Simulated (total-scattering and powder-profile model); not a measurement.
# Small-angle scattering by a nanoparticle of SrMg₂

A sphere 2.4 nm across, with 247 atoms, was cut from crystalline SrMg₂, and its scattering of X-rays was summed over all pairs of atoms. It lies in vacuum.

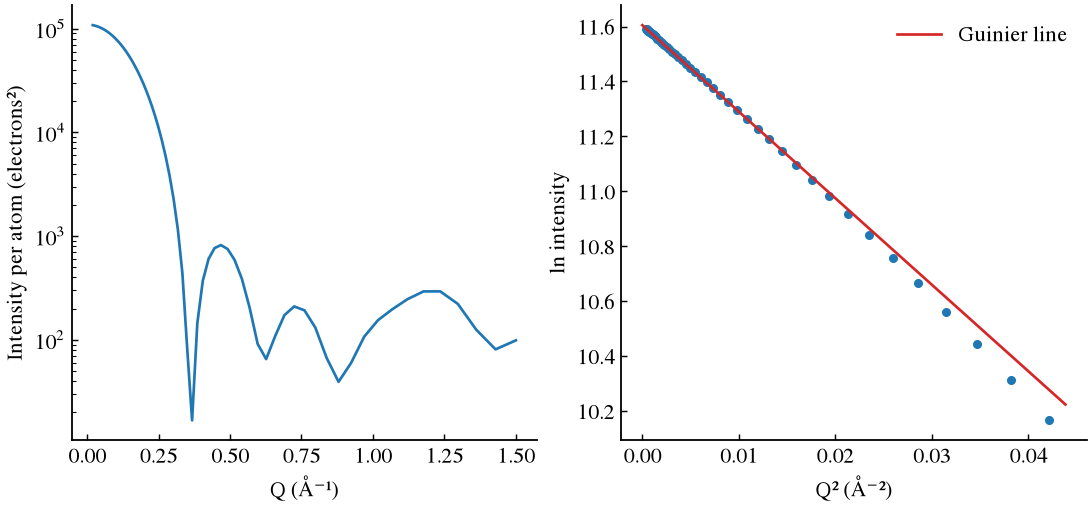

At small Q the intensity follows exp(−Q²R_g²/3). The slope of ln I against Q² is −31.5 Å², so R_g = √(3 × 31.5) = 9.7 Å; the atoms' positions give 9.6 Å. For a smooth sphere R_g = √(3/5) R, 9.3 Å for the radius of 12 Å. The first minimum, at 0.37 Å⁻¹, tells the size too: a sphere has it where QR = 4.49, so R = 12.3 Å. The run says nothing on whether this crystal structure is the stable one.

Unless a measurement is named, the values are calculated.

Measured cost of a run of the study that this comes from (pymatgen, X-ray powder pattern, SrMg2): 1.3 s on 1 thread of Arm Neoverse V2, shared host.
